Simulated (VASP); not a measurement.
# Electronic density of states of Zn

Zinc (Zn) (space group P6₃/mmc, No. 194); a = 2.690 Å and c = 4.441 Å. Calculated in VASP with the PBEsol functional (12 × 12 × 7 k-points). The cell was relaxed with PBEsol. Zero is the Fermi level.

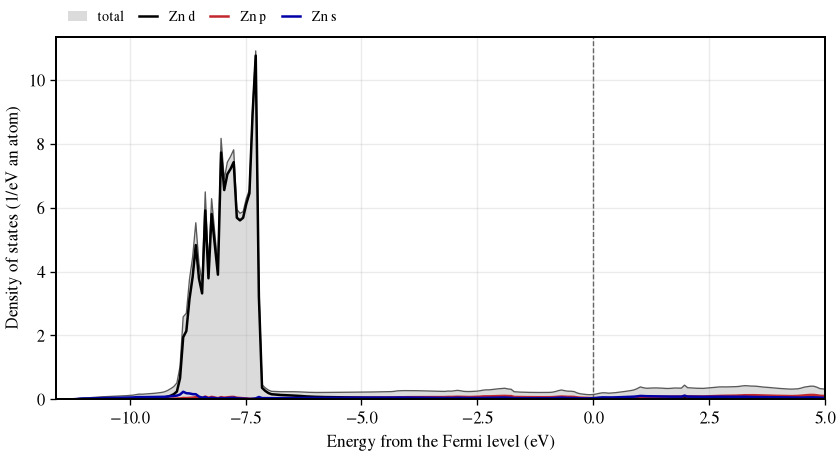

At the Fermi level there are 0.15 states per eV and atom. The filled states reach without a break from zero down to about −11.1 eV and hold 12 electrons an atom; taken together they are mostly Zn d (about 80 %). Of the uppermost eV alone Zn d makes up only about 15 %. Shares are parts of the total, and like the curves by orbital they count only what lies inside spheres round the atoms.

Cost of the run (VASP, SCF and DOS, PBEsol, Zn, 2 atoms, k-mesh 12×12×7, cutoff 400 eV): 8.8 s of wall time on 2 MPI ranks of AMD EPYC 9R45 (Zen 5), shared host.
